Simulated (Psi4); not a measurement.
# HSE06/aug-cc-pVTZ run of CO (carbon monoxide)

What is the energy change on altering one bond length of CO (carbon monoxide) at HSE06/aug-cc-pVTZ? 

Program for the calculation: Psi4 1.11.

2 further runs of the same task are left out: 1 that didn't finish, 1 set aside as unsound or not needed.

**Measured values to compare with.**

NIST CCCBDB quotes, for the gas: dipole moment 0.11 D.

The results are compared with them further down.

### Step 1. The system as given

CO: 2 atoms, total charge 0, spin state singlet. SMILES: `[C-]#[O+]`. The shape is that of a PBE0-D4/def2-TZVP optimisation.

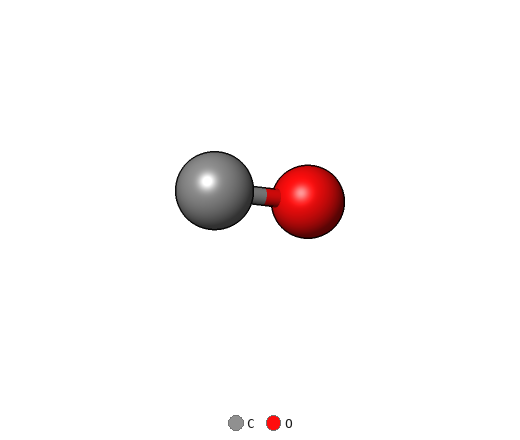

Viewed from a chosen angle; carbon grey, oxygen red.

### Step 2. Energy and gradient at HSE06/aug-cc-pVTZ

Input file co.inp:

```
memory 1600 mb

molecule {
  0 1
  C
  O 1 1.123331
  symmetry c1
  no_reorient
  no_com
}

set {
  basis aug-cc-pVTZ
  reference rks
  puream true
  e_convergence 1e-09
  d_convergence 1e-08
  scf_type pk
  dft_radial_points 99
  dft_spherical_points 590
}

energy_value, wavefunction = gradient("hse06", return_wfn=True)
```

The run is started by

```
$ psi4 -i co.inp -o co.out -n 1
```

co.out:

```text
[...]
  Running in c1 symmetry.
[...]
  Nuclear repulsion =   22.611773477416719
[...]
  Multiplicity = 1
[...]
  Nalpha       = 7
  Nbeta        = 7
[...]
    Number of basis functions: 92
[...]
   @RKS iter   1:  -113.17437049377992   -4.58221e-01   4.76145e-03 DIIS/ADIIS
[...]
   @RKS iter   9:  -113.23797496888020   -8.10019e-13   8.69848e-10 DIIS
[...]
    Orbital Energies [Eh]
    ---------------------
    Doubly Occupied:
       1A    -19.303806     2A    -10.329422     3A     -1.185458
       4A     -0.584307     5A     -0.482568     6A     -0.482568
       7A     -0.379542
[...]
  @RKS Final Energy:  -113.23797496888020
   => Energetics <=
    Nuclear Repulsion Energy =             22.6117734774167189
    One-Electron Energy =                -198.5195591796414760
    Two-Electron Energy =                  73.3310954486660478
    DFT Exchange-Correlation Energy =     -10.6612847153214680
    Empirical Dispersion Energy =           0.0000000000000000
    VV10 Nonlocal Energy =                  0.0000000000000000
    Total Energy =                       -113.2379749688801951
[...]
 Multipole Moments:
 ------------------------------------------------------------------------------------
     Multipole            Electronic (a.u.)      Nuclear  (a.u.)        Total (a.u.)
 ------------------------------------------------------------------------------------
 L = 1.  Multiply by 2.5417464519 to convert [e a0] to [Debye]
 Dipole X            :         -0.0000000            0.0000000           -0.0000000
 Dipole Y            :         -0.0000000            0.0000000           -0.0000000
 Dipole Z            :          0.0435781            0.0023137            0.0458917
 Magnitude           :                                                    0.0458917
[...]
  -Total Gradient:
     Atom            X                  Y                   Z
    ------   -----------------  -----------------  -----------------
       1        0.000000000000     0.000000000000     0.001630343459
       2        0.000000000000     0.000000000000    -0.001619840347
[...]
```

Wall time 14 s (1 thread of Intel Xeon 6975P-C (Granite Rapids), shared host); peak memory 0.73 GiB.

### Step 3. The distorted shape at the same level

Input file job.json:

```json
{
  "schema_name": "qcschema_input",
  "schema_version": 1,
  "molecule": {
    "schema_name": "qcschema_molecule",
    "schema_version": 2,
    "symbols": ["C", "O"],
    "geometry": [2.35789443, -0.76205285, 1.21456855, -0.90687957, 0.29309652, -0.4671403],
    "molecular_charge": 0,
    "molecular_multiplicity": 1,
    "fix_symmetry": "c1"
  },
  "driver": "gradient",
  "model": {
    "method": "hse06",
    "basis": "aug-cc-pVTZ"
  },
  "keywords": {
    "reference": "rks",
    "puream": true,
    "e_convergence": 1e-09,
    "d_convergence": 1e-08,
    "scf_type": "pk",
    "dft_radial_points": 99,
    "dft_spherical_points": 590,
    "scf_properties": ["MULLIKEN_CHARGES", "MAYER_INDICES", "QUADRUPOLE"]
  }
}
```

The run is started by

```
$ psi4 --qcschema job.json -n 1 --memory 1600MB
```

stdout:

```text
[...]
  Running in c1 symmetry.
[...]
  Nuclear repulsion =   12.562073422163358
[...]
  Multiplicity = 1
[...]
  Nalpha       = 7
  Nbeta        = 7
[...]
    Number of basis functions: 92
[...]
   @RKS iter   1:  -112.22331709524278   -2.18273e-01   1.16504e-02 DIIS/ADIIS
[...]
   @RKS iter  15:  -112.86115228653013   -1.32161e-12   1.80533e-10 DIIS
[...]
    Orbital Energies [Eh]
    ---------------------
    Doubly Occupied:
       1A    -19.282219     2A    -10.498810     3A     -0.914471
       4A     -0.625770     5A     -0.350964     6A     -0.316220
       7A     -0.316220
[...]
  @RKS Final Energy:  -112.86115228653013
   => Energetics <=
    Nuclear Repulsion Energy =             12.5620734221633583
    One-Electron Energy =                -178.7624797920089463
    Two-Electron Energy =                  63.6871104386937219
    DFT Exchange-Correlation Energy =     -10.3478563553782692
    Empirical Dispersion Energy =           0.0000000000000000
    VV10 Nonlocal Energy =                  0.0000000000000000
    Total Energy =                       -112.8611522865301282
[...]
 Multipole Moments:
 ------------------------------------------------------------------------------------
     Multipole            Electronic (a.u.)      Nuclear  (a.u.)        Total (a.u.)
 ------------------------------------------------------------------------------------
 L = 1.  Multiply by 2.5417464519 to convert [e a0] to [Debye]
 Dipole X            :         -0.0000000           -0.0000000           -0.0000000
 Dipole Y            :          0.0000000            0.0000000            0.0000000
 Dipole Z            :          1.1134738           -0.0041646            1.1093092
 Magnitude           :                                                    1.1093092
 L = 2.  Multiply by 1.3450342976 to convert [e a0^2] to [Debye ang]
 Quadrupole XX       :         -8.6075388            0.0000000           -8.6075388
 Quadrupole XY       :          0.0000000           -0.0000000            0.0000000
[...]
  Mulliken Charges: (a.u.)
   Center  Symbol    Alpha    Beta     Spin     Total
       1     C     2.82831  2.82831  0.00000  0.34337
       2     O     4.17169  4.17169  0.00000 -0.34337
   Total alpha =  7.00000, Total beta =  7.00000, Total charge =  0.00000
  Mayer Bond Indices:
[...]
  -Total Gradient:
     Atom            X                  Y                   Z
    ------   -----------------  -----------------  -----------------
       1       -0.000000000000     0.000000000000     0.175011649476
       2       -0.000000000000     0.000000000000    -0.175018232192
[...]
```

The result, in JSON:

```text
{
 "driver": "gradient",
 "model": {
  "method": "hse06",
  "basis": "aug-cc-pVTZ"
 },
 "success": true,
 "return_result": [-2.1455780477838048e-14, 1.013975223937728e-14, 0.17501164947558337, -2.879398198794987e-14, 3.713122044244443e-15, -0.1750182321917162],
 "properties": {
  "calcinfo_nbasis": 92,
  "calcinfo_nmo": 92,
  "calcinfo_nalpha": 7,
  "calcinfo_nbeta": 7,
  "calcinfo_natom": 2,
  "nuclear_repulsion_energy": 12.562073422163358,
  "return_energy": -112.86115228653013,
  "return_gradient": [-2.1455780477838048e-14, 1.013975223937728e-14, 0.17501164947558337, -2.879398198794987e-14, 3.713122044244443e-15, -0.1750182321917162],
  "scf_one_electron_energy": -178.76247979200895,
  "scf_two_electron_energy": 63.68711043869372,
  "scf_xc_energy": -10.34785635537827,
  "scf_dipole_moment": [-6.829856365593664e-16, 3.000136713809013e-15, 1.1093091853060513],
  "scf_total_energy": -112.86115228653013,
  "scf_total_gradient": [-2.1455780477838048e-14, 1.013975223937728e-14, 0.17501164947558337, -2.879398198794987e-14, 3.713122044244443e-15, -0.1750182321917162],
  "scf_iterations": 15
 }
}
```

Wall time 18 s (1 thread of Intel Xeon 6975P-C (Granite Rapids), shared host); peak memory 0.71 GiB.

### Step 4. Outcome

At HSE06/aug-cc-pVTZ:

| quantity | value |
| --- | --- |
| first shape: total energy | -113.23797 Eh |
| first shape: dipole moment | 0.12 D |
| first shape: HOMO energy | -10.33 eV |
| first shape: LUMO energy | -1.12 eV |
| first shape: HOMO–LUMO gap | 9.20 eV |
| first shape: largest force on an atom | 0.084 eV/Å |
| distorted shape: total energy | -112.86115 Eh |
| distorted shape: dipole moment | 2.82 D |
| distorted shape: HOMO energy | -8.60 eV |
| distorted shape: LUMO energy | -5.87 eV |
| distorted shape: HOMO–LUMO gap | 2.74 eV |
| distorted shape: largest force on an atom | 9.000 eV/Å |
| energy change with the C1–O2 bond stretched from 1.123 to 2.022 Å | 10.254 eV |

In words: With the C1–O2 bond stretched from 1.123 to 2.022 Å the energy rises by 10.25 eV (236 kcal/mol). The first shape isn't relaxed at this level, so the change isn't measured from a minimum. A restricted reference can't describe the breaking bond well at this length. Experiment gives 0.11 D for the dipole moment (NIST CCCBDB), so the computed value is within 0.01 D.
